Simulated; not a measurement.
## What a change does: single-point calculation on ScHg

System: ScHg (2 atoms in the cell).
Method of the first run: DFT r2SCAN, scalar-relativistic, plane waves, PAW, no spin polarisation.

The structure derives from an entry of the Crystallography Open Database. Text and figures count atoms from 1; the logs count them from 0 in places.

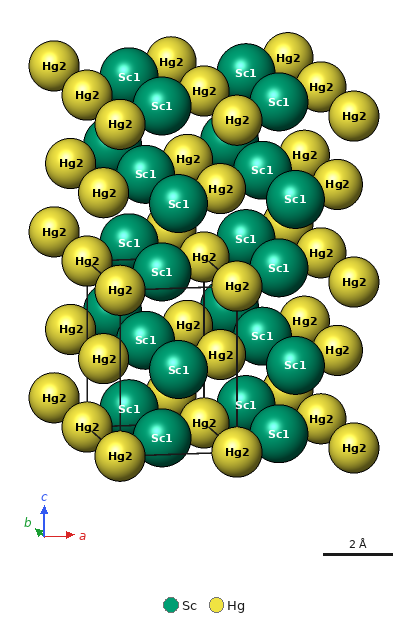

**Figure 1.** The structure (spheres-only view of the cell 2 times as large as that of the calculation, set on its symmetry axes, repeated 2 × 2 × 2, seen slightly off an axis; atoms are numbered from 1 in the order of the input). An atom can appear more than once, as a periodic image.

### Input file, the first run
```yaml
crystal:
  lattice:
    - [3.48, 0.0, 0.0]
    - [0.0, 3.48, 0.0]
    - [0.0, 0.0, 3.48]
  atoms:
    - { symbol: Sc, position: [0.5101595802, 0.5101595802, 0.5] }
    - { symbol: Hg, position: [0.0, 0.0, 0.0] }
basis:
  ecutwfc: 500
kpoints:
  mp_grid: { grid: [14, 14, 14] }
hamiltonian:
  xc: r2scan
scf:
  occupations: { method: gaussian, width: 0.15 }
output:
  forces: true
  stress: true
  eigenvalues: true
  write_density: true
  write_potential: true
  elf: true
  volumetric_format: npy
```

Command:
```bash
dft run input.yaml --threads 1 --pin off --max-ram 2560MiB --backend cpu --events-out ev --progress --plain --runs-dir out
```

Hardware: 1 thread of Arm Neoverse V1, 24 GiB of memory available, shared host.

### Output, shortened to warnings, some set-up lines, iterations and results (the first run)
```
Basis set: ecut = 500 eV, 1045 PW (Γ), exchange–correlation on 108×108×108 points (64 copies of the dense FFT grid, shifted against one another)
Symmetry: 4 space group operations
k-points: 456 of 2744 (time reversal used)
Initial density: superposition of atomic densities (neutral atoms: chi_scale 0, normalization atom), corrected by the library's trained network
[...]
SCF iter   1: F=—  HF=-15969.418582 eV  |F-HF|=—  |Δ(HF+E_count)|=         —  Δρ=1.37e-2  dr2=1.30e-1  dr2_τ=1.01e-2  ethr=1.77e-3  ⟨swp⟩=4.4  Hψ=34723  notcnv=0
SCF iter   2: F=—  HF=-15969.422540 eV  |F-HF|=—  |Δ(HF+E_count)|=   3.96e-3  Δρ=5.59e-3  dr2=2.60e-2  dr2_τ=1.18e-3  ethr=4.21e-4  ⟨swp⟩=2.0  Hψ=14605  notcnv=0
SCF iter   3: F=—  HF=-15969.418095 eV  |F-HF|=—  |Δ(HF+E_count)|=   4.44e-3  Δρ=1.96e-3  dr2=1.42e-3  dr2_τ=1.60e-4  ethr=8.38e-5  ⟨swp⟩=2.4  Hψ=12423  notcnv=0
SCF iter   4: F=—  HF=-15969.418573 eV  |F-HF|=—  |Δ(HF+E_count)|=   4.78e-4  Δρ=4.00e-4  dr2=1.08e-4  dr2_τ=5.49e-6  ethr=4.57e-6  ⟨swp⟩=3.0  Hψ=15981  notcnv=0
SCF iter   5: F=—  HF=-15969.418602 eV  |F-HF|=—  |Δ(HF+E_count)|=   2.84e-5  Δρ=1.03e-4  dr2=4.26e-6  dr2_τ=2.87e-7  ethr=3.50e-7  ⟨swp⟩=2.7  Hψ=14148  notcnv=0
SCF iter   6: F=—  HF=-15969.418608 eV  |F-HF|=—  |Δ(HF+E_count)|=   5.93e-6  Δρ=2.22e-5  dr2=1.88e-7  dr2_τ=8.23e-9  ethr=1.38e-8  ⟨swp⟩=2.0  Hψ=12060  notcnv=0
SCF iter   7: F=-15969.418608 eV  HF=-15969.418608 eV  |F-HF|=4.28e-8  |Δ(HF+E_count)|=   3.44e-7  Δρ=7.94e-6  dr2=2.17e-8  dr2_τ=7.75e-10  ethr=3.23e-10  ⟨swp⟩=8.5  Hψ=56052 …
SCF 1 converged in 7 iterations: F = -15969.418608 eV  dr2 = 2.17e-8
SCF converged after 7 iterations
Free energy (F): -15969.418608 eV
Harris-Foulkes:  -15969.418608 eV  (|F-HF|=4.28e-8)
Internal energy: -15969.399716 eV  (E = F + TS)
E sigma→0 (E₀):  -15969.409162 eV
Entropy (-TS):   -0.018892 eV (-9.446 meV/atom)
Fermi energy:    14.673865 eV
--- Per-component energies (eV) ---
  E_band       = -556.539687
  E_kinetic    = 865.489068
  E_local      = -3318.665162  (includes V_loc(G=0)·N_el)
  E_nonlocal   = 151.297732
  E_hartree    = 1364.440968
  E_xc         = -310.820419
  E_vxc        = -435.588703  (∫ρ·V_xc dr)
  E_paw        = -10932.792483  (= ΣΔE_a)
  E_vpaw       = -577.964195  (= ΣTr[D̂ρ^β])
  E_aug_tail   = 0.000356  (compensation charges beyond the density's cutoff)
  E_vtau       = 30.008528  (kinetic-family band-sum trace: ∫τ·v_τ [+ j·A + Jᵃ·Aᵃ] dr)
  E_ewald      = -3787.962357
  E_core_change = -0.387420  (= ΣΔE_core)
  E_smearing   = -0.018892  (= −TS)
  E_closure    = 0.000000  (closes the sum)
  Σ components = -15969.418608   (vs F -15969.418608, Δ=0.00e0)
--- Forces (eV/Å), atoms counted from 1 ---
  atom   1  Sc    -0.10037276    -0.10037276     0.00000000
  atom   2  Hg     0.10040062     0.10040062     0.00000000
  max |Σ_I F_I| component: 2.79e-5 eV/Å
--- Stress (GPa, compression-positive) ---
        1.498423       0.054066       0.000000
        0.054066       1.498423       0.000000
        0.000000       0.000000       1.520735
  P = ⅓ Tr σ = 1.5059 GPa (15.059 kbar)
```

The second run used a changed input.

### The two runs side by side

| quantity | the first run | the second run |
| --- | --- | --- |
| outcome | converged | converged |
| free energy per atom (eV) | −7984.7093 | −7984.6999 |
| energy per atom, smearing taken to zero (eV) | −7984.7046 | −7984.6952 |
| gap on the mesh (eV) | 0.00 | 0.00 |
| pressure (GPa) | 1.51 | 1.82 |
| largest force (eV/Å) | 0.142 | 0.363 |
| SCF iterations | 7 | 7 |
| irreducible k-points | 456 | 456 |
| plane waves at Γ | 1045 | 1045 |
| wall time (shared host) | 1.7 min | 1.9 min |

Which change of the input explains these differences?

The change (lines with − go, lines with + come):
```diff
-    - { symbol: Sc, position: [0.5101595802, 0.5101595802, 0.5] }
+    - { symbol: Sc, position: [0.5253989505, 0.5253989505, 0.5] }
```

With the same functional and potentials, the second run lies 9.4 meV per atom higher. The pressure goes from 1.51 to 1.82 GPa. The largest force goes from 0.142 to 0.363 eV/Å. The number of SCF iterations is the same.

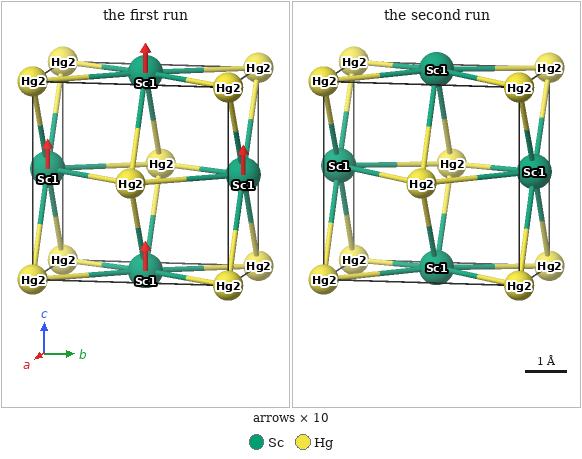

**Figure 2.** The two input geometries at one scale (ball-and-stick view of the cell 2 times as large as that of the calculation, set on its symmetry axes, seen slightly off an axis). The red arrows on the first give the shifts of the atoms relative to the cell, magnified 10 times. Sc1 moves most: 0.075 Å. Hg stays in place. The cell stays as it was. Among the contacts that change: Sc1–Hg2 3.055 → 3.117 Å.

### Output, shortened to warnings, some set-up lines, iterations and results (the second run)
```
Basis set: ecut = 500 eV, 1045 PW (Γ), exchange–correlation on 108×108×108 points (64 copies of the dense FFT grid, shifted against one another)
Symmetry: 4 space group operations
k-points: 456 of 2744 (time reversal used)
Initial density: superposition of atomic densities (neutral atoms: chi_scale 0, normalization atom), corrected by the library's trained network
[...]
SCF iter   1: F=—  HF=-15969.399387 eV  |F-HF|=—  |Δ(HF+E_count)|=         —  Δρ=1.37e-2  dr2=1.30e-1  dr2_τ=1.03e-2  ethr=1.77e-3  ⟨swp⟩=4.4  Hψ=34721  notcnv=0
SCF iter   2: F=—  HF=-15969.403776 eV  |F-HF|=—  |Δ(HF+E_count)|=   4.39e-3  Δρ=5.60e-3  dr2=2.60e-2  dr2_τ=1.18e-3  ethr=4.20e-4  ⟨swp⟩=2.0  Hψ=14602  notcnv=0
SCF iter   3: F=—  HF=-15969.399273 eV  |F-HF|=—  |Δ(HF+E_count)|=   4.50e-3  Δρ=1.96e-3  dr2=1.43e-3  dr2_τ=1.58e-4  ethr=8.39e-5  ⟨swp⟩=2.4  Hψ=12545  notcnv=0
SCF iter   4: F=—  HF=-15969.399728 eV  |F-HF|=—  |Δ(HF+E_count)|=   4.56e-4  Δρ=4.00e-4  dr2=1.09e-4  dr2_τ=5.36e-6  ethr=4.63e-6  ⟨swp⟩=3.0  Hψ=15820  notcnv=0
SCF iter   5: F=—  HF=-15969.399757 eV  |F-HF|=—  |Δ(HF+E_count)|=   2.89e-5  Δρ=1.04e-4  dr2=4.21e-6  dr2_τ=2.96e-7  ethr=3.53e-7  ⟨swp⟩=2.8  Hψ=14614  notcnv=0
SCF iter   6: F=—  HF=-15969.399761 eV  |F-HF|=—  |Δ(HF+E_count)|=   3.75e-6  Δρ=2.41e-5  dr2=2.35e-7  dr2_τ=1.12e-8  ethr=1.36e-8  ⟨swp⟩=2.0  Hψ=12105  notcnv=0
SCF iter   7: F=-15969.399761 eV  HF=-15969.399761 eV  |F-HF|=5.03e-8  |Δ(HF+E_count)|=   4.07e-7  Δρ=8.96e-6  dr2=2.98e-8  dr2_τ=1.22e-9  ethr=3.23e-10  ⟨swp⟩=8.6  Hψ=56639  …
SCF 1 converged in 7 iterations: F = -15969.399761 eV  dr2 = 2.98e-8
SCF converged after 7 iterations
Free energy (F): -15969.399761 eV
Harris-Foulkes:  -15969.399761 eV  (|F-HF|=5.03e-8)
Internal energy: -15969.381143 eV  (E = F + TS)
E sigma→0 (E₀):  -15969.390452 eV
Entropy (-TS):   -0.018619 eV (-9.309 meV/atom)
Fermi energy:    14.672548 eV
--- Per-component energies (eV) ---
  E_band       = -556.731177
  E_kinetic    = 865.625117
  E_local      = -3322.687271  (includes V_loc(G=0)·N_el)
  E_nonlocal   = 151.298835
  E_hartree    = 1366.336693
  E_xc         = -310.862007
  E_vxc        = -435.646333  (∫ρ·V_xc dr)
  E_paw        = -10932.811693  (= ΣΔE_a)
  E_vpaw       = -578.006232  (= ΣTr[D̂ρ^β])
  E_aug_tail   = 0.000376  (compensation charges beyond the density's cutoff)
  E_vtau       = 30.009915  (kinetic-family band-sum trace: ∫τ·v_τ [+ j·A + Jᵃ·Aᵃ] dr)
  E_ewald      = -3785.893772
  E_core_change = -0.387420  (= ΣΔE_core)
  E_smearing   = -0.018619  (= −TS)
  E_closure    = 0.000000  (closes the sum)
  Σ components = -15969.399761   (vs F -15969.399761, Δ=0.00e0)
--- Forces (eV/Å), atoms counted from 1 ---
  atom   1  Sc    -0.25672754    -0.25672754     0.00000000
  atom   2  Hg     0.25673589     0.25673589     0.00000000
  max |Σ_I F_I| component: 8.35e-6 eV/Å
--- Stress (GPa, compression-positive) ---
        1.770642       0.340396       0.000000
        0.340396       1.770642       0.000000
        0.000000       0.000000       1.915722
  P = ⅓ Tr σ = 1.8190 GPa (18.190 kbar)
```

For both runs: Spin–orbit coupling is left out, which matters for Hg.
